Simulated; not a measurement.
# Magnetic state of CaCo2P2 from several starts

A self-consistent run ends on one state, which hangs on the start. Several orders of CaCo2P2 are therefore started and their energies compared.

Method: PBE; plane-wave spin-polarised DFT, collinear, default PAW files, self-consistent single point.

Experimental background.

“Physical Properties of Metallic Antiferromagnetic CaCo1.86As2 Single Crystals” (2014, arxiv:1402.6725) quotes from earlier work for CaCo2P2, ThCr2Si2-type (literature value): moment (ordered moment per Co, in ab plane) 0.32 ± 0.02 μB [Literature value cited for comparison].

In doubt: warnings of the run leave room for a lower electronic state (step 4), so energies may not be the lowest and differences between runs may mislead.

## (1) The starting structure

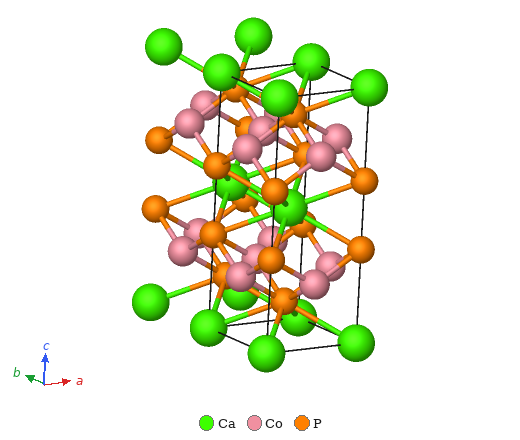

Start, viewed from a free direction; calcium green, cobalt pink, phosphorus orange. 1×2×1 cells are drawn. This picture shows the conventional cell, with its axes. Some periodic images of atoms are drawn too.

## (2) Start 1: ferro ++

A self-consistent run from these starting moments shows which magnetic state they lead to.

All moments start parallel, the simplest order.

File input.yaml:

```yaml
crystal:
  lattice:
    - [-1.922761238, 1.922761238, 4.7599417036]
    - [1.922761238, -1.922761238, 4.7599417036]
    - [1.922761238, 1.922761238, -4.7599417036]
  atoms:
    - { symbol: Ca, position: [0.0, 0.0, 0.0] }
    - { symbol: Co, position: [0.25, 0.75, 0.5], spin: 2.0 }
    - { symbol: Co, position: [0.75, 0.25, 0.5], spin: 2.0 }
    - { symbol: P, position: [0.6343299, 0.6343299, 0.0] }
    - { symbol: P, position: [0.3656701, 0.3656701, 0.0] }
magnetization:
  spin_polarized: true
kpoints:
  mp_grid: { grid: [14, 14, 14] }
hamiltonian:
  xc: pbe
scf:
  occupations: { method: fermi_dirac, width: 0.1 }
checkpoint:
  write: ground.run
  compress: false
  write_wavefunctions: false
  write_every: 100000
```

Started as:

```
$ dft run input.yaml --threads 4 --pin off --max-ram 8192MiB --backend cpu --events-out ev --progress --plain --runs-dir out
```

Numbers of over 12 decimals in the logs are rounded to 6 here.

Log:

```text
basis.fft_grid_basis auto: the FFT boxes are laid along the combinations [[1, 0, 1], [0, 1, 1], [0, 0, 1]] of the cell's own vectors, 3.846, 3.846 and 5.482 Å long. The dense box has 27×27×40 points. Along the cell's own vectors, as sized, it would have 40×40×40, 2.19 times as many. Of the 16 symmetry operations that the crystal satisfies within crystal.symmetry.tolerance (time reversal apart; of a slab, those that k [...]
Engine: dft, aarch64-unknown-linux-gnu
Pseudopotentials: kind: paw
Pseudopotential: Ca, paw, valence charge 10, recommended cutoff 420 eV (normal), Ca.paw
Pseudopotential: Co, paw, valence charge 17, recommended cutoff 420 eV (normal), Co.paw
Pseudopotential: P, paw, valence charge 5, recommended cutoff 420 eV (normal), P.paw
Functional definition: PBE
  parameter kappa = 0.804
  parameter beta = 0.066725
  exchange = pbe_x(kappa = kappa, mu = beta*pi^2/3)
  correlation = pbe_c(beta = beta)
Crystal: 5 atoms, lattice volume = 70.390 Å³
Basis set: ecut = 420 eV, 1371 PW (Γ), FFT grids on a1+a3, a2+a3, a3
Bands: 35, of which v1, the nominal top of the filled ones, is band 27 counted from 1 (26 counted from 0)
Symmetry: 16 space group operations
Space group: I4/mmm (ITA 139), of the structure as read, at distance tolerance 4.1e-5 Å
Magnetic group: BNS 139.531 (UNI 1191), of the structure as read, at distance tolerance 4.1e-5 Å
k-points: 244 of 2744
Non-local potential: Ca, projectors of the file, l = 0: 3, l = 1: 2, l = 2: 2
Non-local potential: Co, projectors of the file, l = 0: 3, l = 1: 2, l = 2: 3, l = 3: 1
Non-local potential: P, projectors of the file, l = 0: 2, l = 1: 2, l = 2: 2
PAW form: soft (Blöchl's): semilocal exchange-correlation on the pseudo side does not see the compensation charge
PAW one-centre angular grid: Ca, 110 points (default); XC on 64 Gauss nodes
PAW one-centre angular grid: Co, 590 points (default); XC on 64 Gauss nodes
PAW one-centre angular grid: P, 110 points (default); XC on 64 Gauss nodes
Initial density: superposition of atomic densities (chi_scale 0.1, normalization cell, long waves kept (reshape's long-wave potential 0.00 eV rms))
Starting moments: Σ|m| = 4 μB on 2 of 5 sites
Initial wavefunctions: pseudopotential atomic-orbital guess
Functional: x = pbe(κ = 0.804, μ = 0.219515), c = pbe(β = 0.066725)
SCF iter   1: F=—  HF=-13588.040071 eV  |F-HF|=—  |Δ(HF+E_count)|=         —  Δρ=1.95e-1 (↑1.95e-1 ↓3.40e-2)  dr2=2.09e1  dr2_m=6.40e0  M=1.005 μB ∫|m|=1.491 μB  β_m=0.30  ethr=3.10e-3  ⟨swp⟩=7.8  Hψ=82796  notcnv=0  defer=2
Mixer restart at iter 1: flushing history
preconditioner: auto → Kerker (q_TF=auto, 2.610 Å⁻¹)  [metal: Δε(μ)=0.001 eV  Ē_g=10.037 eV  σ=0.100 eV  W_gap=0.00  n_scr=22 (ndim 8)  ℏωp=26.6 eV  f_vac=0.000  D(μ)=4.29/eV (n_scr^D=36)]
spin=Collinear: Kerker preconditioning applied to the charge; magnetization (m = ρ↑ − ρ↓) channel mixes plain (no charge-response kernel on spin).
SCF iter   2: F=—  HF=-13581.250180 eV  |F-HF|=—  |Δ(HF+E_count)|=    6.79e0  Δρ=6.12e-2 (↑5.33e-2 ↓6.12e-2)  dr2=7.29e-1  dr2_m=1.96e0  M=1.446 μB ∫|m|=1.728 μB  β_m=0.35  ethr=3.10e-3  ⟨swp⟩=3.1  Hψ=40877  notcnv=0  defer=64
SCF iter   3: F=—  HF=-13582.675890 eV  |F-HF|=—  |Δ(HF+E_count)|=    1.43e0  Δρ=4.80e-2 (↑3.30e-2 ↓4.80e-2)  dr2=3.33e-1  dr2_m=9.98e-1  M=1.355 μB ∫|m|=1.589 μB  β_m=0.67  ethr=1.35e-3  ⟨swp⟩=2.1  Hψ=29813  notcnv=0  defer=363
SCF iter   4: F=—  HF=-13584.994980 eV  |F-HF|=—  |Δ(HF+E_count)|=    2.32e0  Δρ=2.75e-2 (↑1.69e-2 ↓2.75e-2)  dr2=1.43e0  dr2_m=1.88e-2  M=1.163 μB ∫|m|=1.283 μB  β_m=0.82  ethr=6.17e-4  ⟨swp⟩=3.0  Hψ=35601  notcnv=0  defer=363
SCF iter   5: F=—  HF=-13584.772456 eV  |F-HF|=—  |Δ(HF+E_count)|=   2.23e-1  Δρ=2.18e-2 (↑1.15e-2 ↓2.18e-2)  dr2=4.44e-1  dr2_m=1.97e-2  M=1.079 μB ∫|m|=1.177 μB  β_m=0.87  ethr=6.17e-4  ⟨swp⟩=3.1  Hψ=39176  notcnv=0  defer=452
SCF iter   6: F=—  HF=-13584.867822 eV  |F-HF|=—  |Δ(HF+E_count)|=   9.54e-2  Δρ=7.00e-3 (↑4.47e-3 ↓7.00e-3)  dr2=5.04e-2  dr2_m=1.19e-3  M=1.122 μB ∫|m|=1.231 μB  β_m=0.94  ethr=6.17e-4  ⟨swp⟩=2.0  Hψ=27303  notcnv=0  defer=472
SCF iter   7: F=—  HF=-13584.882293 eV  |F-HF|=—  |Δ(HF+E_count)|=   1.45e-2  Δρ=4.91e-4 (↑3.15e-4 ↓4.91e-4)  dr2=8.45e-4  dr2_m=2.26e-5  M=1.140 μB ∫|m|=1.255 μB  β_m=0.97  ethr=9.33e-5  ⟨swp⟩=2.0  Hψ=29715  notcnv=0  defer=469
SCF iter   8: F=—  HF=-13584.882428 eV  |F-HF|=—  |Δ(HF+E_count)|=   1.34e-4  Δρ=3.97e-4 (↑3.97e-4 ↓3.46e-4)  dr2=2.86e-4  dr2_m=9.86e-7  M=1.139 μB ∫|m|=1.255 μB  β_m=0.98  ethr=1.57e-6  ⟨swp⟩=2.0  Hψ=25149  notcnv=0  defer=469
SCF iter   9: F=—  HF=-13584.882446 eV  |F-HF|=—  |Δ(HF+E_count)|=   1.86e-5  Δρ=1.64e-4 (↑1.64e-4 ↓1.61e-4)  dr2=5.04e-5  dr2_m=9.58e-8  M=1.139 μB ∫|m|=1.255 μB  β_m=0.99  ethr=5.30e-7  ⟨swp⟩=2.0  Hψ=19695  notcnv=0  defer=469
SCF iter  10: F=—  HF=-13584.882446 eV  |F-HF|=—  |Δ(HF+E_count)|=   3.68e-7  Δρ=1.80e-5 (↑1.21e-5 ↓1.80e-5)  dr2=1.24e-6  dr2_m=1.17e-8  M=1.139 μB ∫|m|=1.255 μB  β_m=1.00  ethr=9.33e-8  ⟨swp⟩=2.0  Hψ=21867  notcnv=0  defer=469
SCF iter  11: F=—  HF=-13584.882446 eV  |F-HF|=—  |Δ(HF+E_count)|=   7.43e-8  Δρ=7.34e-6 (↑7.34e-6 ↓3.46e-6)  dr2=6.55e-8  dr2_m=3.63e-9  M=1.139 μB ∫|m|=1.255 μB  β_m=0.84  ethr=2.29e-9  ⟨swp⟩=2.0  Hψ=23234  notcnv=0  defer=469
SCF iter  12: F=-13584.882446 eV  HF=-13584.882446 eV  |F-HF|=1.55e-8  |Δ(HF+E_count)|=   4.61e-9  Δρ=3.26e-6 (↑3.26e-6 ↓3.10e-6)  dr2=1.52e-8  dr2_m=1.07e-11  M=1.139 μB ∫|m|=1.255 μB  ethr=1.21e-10  ⟨swp⟩=1.0  Hψ=49607  notcnv=0
SCF 1 converged in 12 iterations: F = -13584.882446 eV  dr2 = 1.52e-8
  greatest PAW one-centre occupation: 1.001 electrons in one spin orbital (limit 2), on the Co atom at site 2 (counted from 0), in its partial waves of l = 1
SCF converged after 12 iterations
Magnetization: 1.1387 μB (27.5694 up, 26.4306 down)
Absolute magnetization: 1.2559 μB (∫|ρ↑−ρ↓|, with the PAW one-centre terms)
Spin contamination: 0.0364 ħ² per cell (⟨S²⟩ above its minimum at these occupations)
Per-site moments (μB) at R_I (Å): [(0.00666242, 1.239517), (0.556629, 0.914000), (0.556629, 0.914000), (0.00679875, 0.914000), (0.00679875, 0.914000)]
Free energy (F): -13584.882446 eV
Harris-Foulkes:  -13584.882446 eV  (|F-HF|=1.55e-8)
Internal energy: -13584.792082 eV  (E = F + TS)
E sigma→0 (E₀):  -13584.837264 eV
Entropy (-TS):   -0.090363 eV (-18.073 meV/atom)
Fermi energy:    13.698167 eV
--- Per-component energies (eV) ---
  E_band       = -673.937285
  E_kinetic    = 1341.878990
  E_local      = -8736.736395  (includes V_loc(G=0)·N_el)
  E_nonlocal   = 1042.846510
  E_hartree    = 3727.154518
  E_xc         = -584.247942
  E_vxc        = -711.368729  (∫ρ·V_xc dr)
  E_paw        = -5031.593625  (= ΣΔE_a)
  E_vpaw       = -1064.853742  (= ΣTr[D̂ρ^β])
  E_aug_tail   = 0.000157  (compensation charges beyond the density's cutoff)
  E_ewald      = -5344.094295
  E_smearing   = -0.090363  (= −TS)
  E_closure    = -0.000000  (closes the sum)
  Σ components = -13584.882446   (vs F -13584.882446, Δ=0.00e0)
```

Run time: 23 s. Hardware: 4 threads of Arm Neoverse V1, shared host; peak memory 1 GiB; 90 s of CPU time.

Site moment by atom:

```
atom  site moment (μB)
 Ca1             0.007
 Co2             0.557
 Co3             0.557
  P4             0.007
  P5             0.007
```

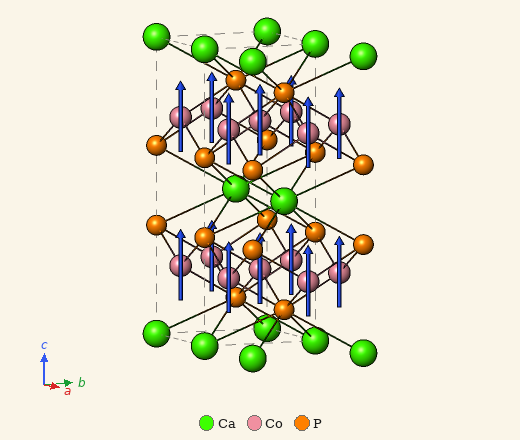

Site moment as arrows, the longest 0.557 μB. Up and down stand for the sign. Arrows give size and sign along the axis of quantisation, drawn up and down the page. 2×1×1 conventional cells are drawn. Some periodic images of atoms are drawn too.

The run ends ferromagnetic, with moments up to 0.557 μB.

## (3) Run 2 (antiferro +−)

Opposed moments come next; the k mesh has the same density, so that energies compare.

input.yaml, as its differences from that of step 2:

```diff
@@ -8,3 +8,3 @@
     - { symbol: Co, position: [0.25, 0.75, 0.5], spin: 2.0 }
-    - { symbol: Co, position: [0.75, 0.25, 0.5], spin: 2.0 }
+    - { symbol: Co, position: [0.75, 0.25, 0.5], spin: -2.0 }
     - { symbol: P, position: [0.6343299, 0.6343299, 0.0] }
```

Log:

```text
[...]
Crystal: 5 atoms, lattice volume = 70.390 Å³
Basis set: ecut = 420 eV, 1371 PW (Γ), FFT grids on a1+a3, a2+a3, a3
Bands: 35, of which v1, the nominal top of the filled ones, is band 27 counted from 1 (26 counted from 0)
Symmetry: 8 space group operations
[...]
k-points: 244 of 2744 (time reversal used)
[...]
Starting moments: Σ|m| = 4 μB on 2 of 5 sites
Starting magnetic order: antiferromagnet; an inversion exchanges its spin sublattices: spin-degenerate at every k-point
[...]
SCF iter   1: F=—  HF=-13588.071592 eV  |F-HF|=—  |Δ(HF+E_count)|=         —  Δρ=1.41e-1 (↑1.41e-1 ↓1.41e-1)  dr2=2.19e1  dr2_m=6.39e0  M=0.000 μB ∫|m|=1.414 μB  β_m=0.30  ethr=3.10e-3  ⟨swp⟩=7.7  Hψ=83396  notcnv=0  defer=35
[...]
SCF iter  19: F=-13584.882446 eV  HF=-13584.882446 eV  |F-HF|=1.61e-8  |Δ(HF+E_count)|=   1.03e-8  Δρ=3.05e-6 (↑3.05e-6 ↓3.01e-6)  dr2=2.09e-8  dr2_m=6.78e-11  M=1.139 μB ∫|m|=1.255 μB  ethr=1.59e-10  ⟨swp⟩=1.0  Hψ=41276  notcnv=0
SCF 1 converged in 19 iterations: F = -13584.882446 eV  dr2 = 2.09e-8
[...]
WARN: the starting moments were not kept: 1 of 2 ended reversed and 1 kept their direction, counting a site from 0.1 of the cell's largest site moment. The largest reversed, site 2 (counted from 0, in the order of the report's site_moments_mub), started with -2.0 μB and closes at +5.6e-1 μB in its sphere. The starting moments cancel, and the net magnetisation is 1.2e0 μB in size, over 0.1 of its absolute magnetisatio [...]
SCF converged after 19 iterations
Magnetization: 1.1387 μB (27.5694 up, 26.4306 down)
Absolute magnetization: 1.2558 μB (∫|ρ↑−ρ↓|, with the PAW one-centre terms)
[...]
Per-site moments (μB) at R_I (Å): [(0.00666203, 1.239517), (0.556627, 0.914000), (0.556627, 0.914000), (0.00679883, 0.914000), (0.00679883, 0.914000)]
Free energy (F): -13584.882446 eV
[...]
Internal energy: -13584.792082 eV  (E = F + TS)
E sigma→0 (E₀):  -13584.837264 eV
Entropy (-TS):   -0.090364 eV (-18.073 meV/atom)
Fermi energy:    13.698165 eV
[...]
```

Run time: 62 s. Hardware: 4 threads; peak memory 1 GiB.

Site moment by atom:

```
atom  site moment (μB)
 Ca1             0.007
 Co2             0.557
 Co3             0.557
  P4             0.007
  P5             0.007
```

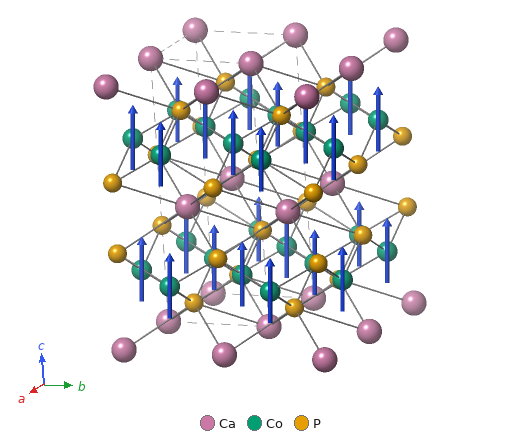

Site moment as arrows, the longest 0.557 μB. Up and down stand for the sign. Arrows give size and sign along the axis of quantisation, drawn up and down the page. 2×2×1 conventional cells are drawn. Some periodic images of atoms are drawn too.

The run ends ferromagnetic, with moments up to 0.557 μB; some typed moments turned over.

## (4) Start 3: antiferro q=(0,0,1/2) +−+−

Wavevectors q are in fractions of the reciprocal vectors of the first cell as typed.

This order needs a doubled cell of 10 atoms.

input.yaml, the sections that differ from step 3:

```yaml
crystal:
  lattice:
    - [-1.922761238, 1.922761238, 4.7599417036]
    - [1.922761238, -1.922761238, 4.7599417036]
    - [3.845522476, 3.845522476, -9.5198834072]
  atoms:
    - { symbol: Ca, position: [0.0, 0.0, 0.0] }
    - { symbol: Ca, position: [0.0, 0.0, 0.5] }
    - { symbol: Co, position: [0.25, 0.75, 0.25], spin: 2.0 }
    - { symbol: Co, position: [0.25, 0.75, 0.75], spin: -2.0 }
    - { symbol: Co, position: [0.75, 0.25, 0.25], spin: 2.0 }
    - { symbol: Co, position: [0.75, 0.25, 0.75], spin: -2.0 }
    - { symbol: P, position: [0.6343299, 0.6343299, 0.0] }
    - { symbol: P, position: [0.6343299, 0.6343299, 0.5] }
    - { symbol: P, position: [0.3656701, 0.3656701, 0.0] }
    - { symbol: P, position: [0.3656701, 0.3656701, 0.5] }
kpoints:
  mp_grid: { grid: [14, 14, 7] }
# magnetization, hamiltonian, scf, checkpoint: as in step 3
```

Log:

```text
[...]
Crystal: 10 atoms, lattice volume = 140.780 Å³
Basis set: ecut = 420 eV, 2741 PW (Γ), FFT grids on a1+a2+a3, a2, −a1+a2
Bands: 70, of which v1, the nominal top of the filled ones, is band 54 counted from 1 (53 counted from 0)
Symmetry: 8 space group operations
[...]
k-points: 228 of 1372
[...]
Starting moments: Σ|m| = 8 μB on 4 of 10 sites
[...]
Free energy (F): -27169.683192 eV
[...]
Internal energy: -27169.414243 eV  (E = F + TS)
E sigma→0 (E₀):  -27169.548717 eV
Entropy (-TS):   -0.268949 eV (-26.895 meV/atom)
Fermi energy:    13.726414 eV
[...]
[key lines of the parts left out:]
SCF converged after 14 iterations
Magnetization: 0.0000 μB (54.0000 up, 54.0000 down)
```

Run time: 2.5 min. Hardware: 4 threads; peak memory 4.1 GiB; 10 min of CPU time.

Site moment by atom:

```
atom  site moment (μB)
 Ca1             0.000
 Ca2             0.000
 Co3             0.306
 Co4            -0.306
 Co5             0.306
 Co6            -0.306
  P7             0.000
  P8             0.000
  P9             0.000
 P10             0.000
```

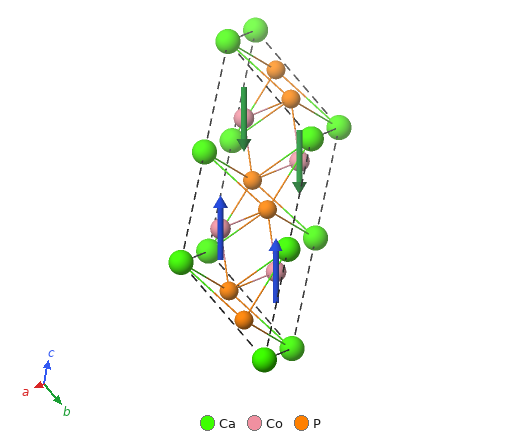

Site moment as arrows, the longest 0.306 μB. Up and down stand for the sign. Arrows give size and sign along the axis of quantisation, drawn up and down the page. The two directions have two colours. Bonds to atoms that aren't drawn are left out. Some periodic images of atoms are drawn too.

The run ends antiferromagnetic, with moments up to 0.306 μB, 8.17 meV an atom above the first run in free energy.

## (5) Start 4: antiferro q=(0,1/2,0) +−+−

This order needs a doubled cell of 10 atoms.

This run holds the same structure in another cell (b 5.482 → 10.964 Å, c 10.964 → 5.482 Å).

input.yaml, the sections that differ from step 4:

```yaml
crystal:
  lattice:
    - [-1.922761238, 1.922761238, 4.7599417036]
    - [3.845522476, -3.845522476, 9.5198834072]
    - [1.922761238, 1.922761238, -4.7599417036]
  atoms:
    - { symbol: Ca, position: [0.0, 0.0, 0.0] }
    - { symbol: Ca, position: [0.0, 0.5, 0.0] }
    - { symbol: Co, position: [0.25, 0.375, 0.5], spin: 2.0 }
    - { symbol: Co, position: [0.25, 0.875, 0.5], spin: -2.0 }
    - { symbol: Co, position: [0.75, 0.125, 0.5], spin: 2.0 }
    - { symbol: Co, position: [0.75, 0.625, 0.5], spin: -2.0 }
    - { symbol: P, position: [0.6343299, 0.31716495, 0.0] }
    - { symbol: P, position: [0.6343299, 0.81716495, 0.0] }
    - { symbol: P, position: [0.3656701, 0.18283505, 0.0] }
    - { symbol: P, position: [0.3656701, 0.68283505, 0.0] }
kpoints:
  mp_grid: { grid: [14, 7, 14] }
# magnetization, hamiltonian, scf, checkpoint: as in step 4
```

Log:

```text
basis.fft_grid_basis auto: the FFT boxes are laid along the combinations [[1, 0, 1], [0, 1, 2], [0, 0, 1]] of the cell's own vectors, 3.846, 7.691 and 5.482 Å long. The dense box has 27×54×40 points. Along the cell's own vectors, as sized, it would have 40×75×40, 2.06 times as many. basis.fft_grid_basis: typed keeps the cell's own vectors: state it where this run's energies or levels are differenced outside the engine with another run's, or held beside a run that keeps those vectors.
Engine: dft, aarch64-unknown-linux-gnu
Pseudopotentials: kind: paw
[...]
SCF iter  15: F=—  HF=-27169.671955 eV  |F-HF|=—  |Δ(HF+E_count)|=   2.49e-9  Δρ=9.09e-7 (↑9.09e-7 ↓9.09e-7)  dr2=2.13e-9  dr2_m=4.96e-10  M=0.000 μB ∫|m|=0.000 μB  β_m=0.98  ethr=4.75e-11  ⟨swp⟩=2.0  Hψ=34016  notcnv=0  defer=1564
SCF iter  16: F=-27169.671955 eV  HF=-27169.671955 eV  |F-HF|=1.20e-10  |Δ(HF+E_count)|=  5.24e-10  Δρ=1.89e-7 (↑1.89e-7 ↓1.89e-7)  dr2=1.93e-10  dr2_m=2.96e-12  M=0.000 μB ∫|m|=0.000 μB  ethr=1.98e-12  ⟨swp⟩=1.0  Hψ=66881  notcnv=0
SCF 1 converged in 16 iterations: F = -27169.671955 eV  dr2 = 1.93e-10
[...]
```

Run time: 5.6 min. Hardware: 4 threads; peak memory 6.1 GiB.

The run was cut off at the time limit after its SCF loop had closed; no result of it is taken.

(Continued in part 2 of 2.)

[Logs and program files are shortened in this print: banners, set-up blocks, solver, clock and traceback lines can be left out without a mark of their own.]

[Logs are printed without paths, hosts, clocks, repeated set-up lines and the standing remarks that a program may print on its own settings, such as how far it seeks lower states.]

[Hosts, paths, dates, database ids (printed as entryN), source tags and the programs' standing remarks are cut or masked in the printed files.]

[Where a cell is said to come from a database of computed structures, the database is the Materials Project.]
